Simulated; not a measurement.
# Formation energy of V_Sr in SrO

A Sr vacancy (V_Sr) in SrO (Fm3̄m), in a supercell of 54 atoms, by r²SCAN. Zero on the horizontal axis is the valence edge.

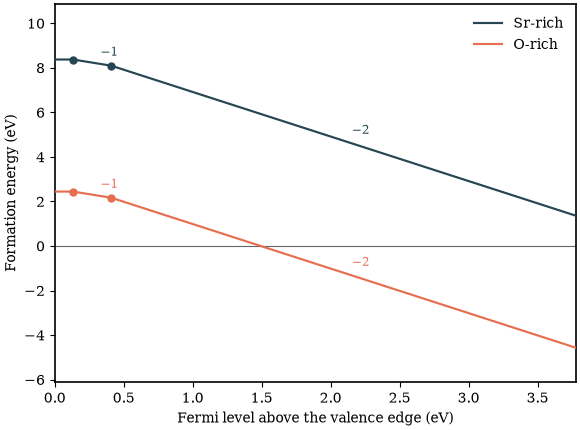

From the valence edge to the conduction edge the lowest charge state goes 0 → −1 → −2. The transition levels are ε(0/−1) = 0.13 eV and ε(−1/−2) = 0.41 eV above the valence edge. ε(0/−1) lies so close to a band edge that a cell of 54 atoms can't tell it from a shallow level. Going from Sr-rich to O-rich conditions lowers all formation energies by 5.93 eV and leaves the transition levels where they are. Under O-rich conditions the energy falls below zero for some positions of the Fermi level, where the crystal would take up the defect by itself. Each limit is set by that element alone; where another compound of these elements is stable, the true range is narrower. Charge states from +1 to −2 were run. In charge state +1 carriers would sit in a band of the host, so it is left out. Charged states carry corrections for the periodic images and the potential's zero, of up to 1.29 eV. The gap is 3.78 eV in r²SCAN, as a rule still less than the measured one.

Values given without a source come from calculations.

Wall times in the study that this comes from, which may hold more runs than are used here, all on 8 threads of Arm Neoverse V2, shared host:

| run | level | formula | atoms | charge | k-mesh | cutoff | runs | wall time |
| --- | --- | --- | --- | --- | --- | --- | --- | --- |
| SCF | r2SCAN | SrO | 2 | 0 | 9×9×9 | 500 eV | 1 | 0.47 s |
| SCF | r2SCAN | SrO | 54 | 0 | 1×1×1 to 2×2×2 | 500 eV | 2 | 4.4 to 16 s each |
| relaxation of atoms | r2SCAN | Sr26O27 | 53 | -2 to 0 | 1×1×1 | 500 eV | 2 | 44 to 70 s each |
| relaxation of atoms | r2SCAN, spin-polarised | Sr26O27 | 53 | -1 to +1 | 1×1×1 | 500 eV | 3 | 2.4 to 5.1 min each |
| SCF | r2SCAN | SrO | 2 in the unit cell | 0 | 1×1×1 | 500 eV | 1 | 8.8 s |
| SCF and bands | r2SCAN | SrO | 2 | 0 | 9×9×9 | 500 eV | 2 | 0.84 to 0.87 s each |
| SCF, from a saved state | r2SCAN | Sr26O27 | 53 | -2 to 0 | 2×2×2 | 500 eV | 5 | 47 to 73 s each |
| SCF and fields at the nuclei, from a saved state | r2SCAN, spin-polarised | Sr26O27 | 53 | -1 to +1 | 2×2×2 | 500 eV | 3 | 2.5 to 3.3 min each |
| place-levels (post-processing) | r2SCAN | Sr26O27 | 53 | 0 | – | – | 1 | 0.48 s |

Each time is that of one step. Some steps read the files of earlier runs, which need not all be listed here.
